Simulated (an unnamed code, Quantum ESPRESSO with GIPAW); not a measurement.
# KBr: telling polymorphs apart by 39K NMR

All values are calculated: GIPAW with PBE, plane-wave PAW files from pslibrary 1.0.0 recipes, without spin-orbit coupling and without the macroscopic shape term, which differs by a few ppm between crystals (Quantum ESPRESSO with GIPAW, a patched development version). 

Some cells are computed entries of the Materials Project and may be hypothetical forms.

2 structures of KBr from crystal databases, some of which may be hypothetical or stable only far from ambient conditions:

```
form  space group  atoms in the primitive cell     its edges (Å)                geometry        K sites
   A        Fm-3m                            2  4.67, 4.67, 4.67                as given  KBr6 (1 atom)
   B        Pm-3m                            2  4.04, 4.04, 4.04  atoms and cell relaxed  KBr8 (1 atom)
```

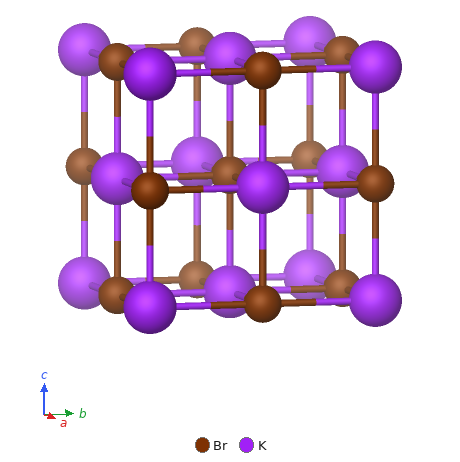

Form A (bromine brown, potassium purple). Some periodic images of atoms are drawn too.

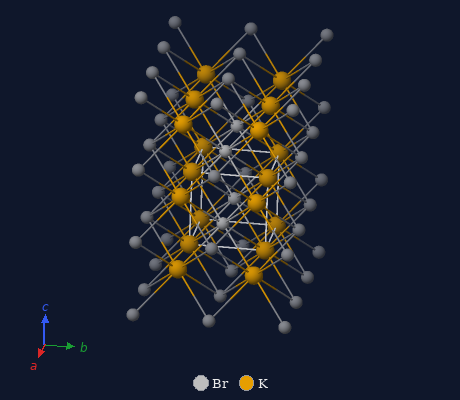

Form B (bromine light grey, potassium orange). 2×1×2 cells are drawn. Some periodic images of atoms are drawn too.

One of them gives these 39K lines:

```
σ_iso (ppm)  relative area  span (ppm)
     1147.3              1         0.0
```

**Question.** Which form is it?

Form A (Fm-3m). The calculated lines of all forms:

```
form  σ_iso (ppm)  relative area  span (ppm)
   A       1147.3              1         0.0
   B       1178.6              1         0.0
```

What tells it apart: from B, the position, 31 ppm apart, the form with more neighbours being the more shielded.

Wall times in the study that this comes from, which may hold more runs than are used here (PBE, KBr, 2 atoms, k-mesh 6×6×6), on shared hosts:

| program | run | cutoff | hardware | wall time |
| --- | --- | --- | --- | --- |
| unnamed code | SCF and fields at the nuclei | 420 eV | 2 threads of Arm Neoverse V2 | 1.4 s |
| unnamed code | SCF and fields at the nuclei | 420 eV | 2 threads of Arm Neoverse N1 | 2.4 s |

Each time is that of one step. Some steps read the files of earlier runs, which need not all be listed here.

[Logs are printed without paths, hosts, clocks, repeated set-up lines and the standing remarks that a program may print on its own settings, such as how far it seeks lower states.]

[Hosts, paths, dates, database ids (printed as entryN), source tags and the programs' standing remarks are cut or masked in the printed files.]

[This study's Quantum ESPRESSO runs used a patched development version (8.0dev).]
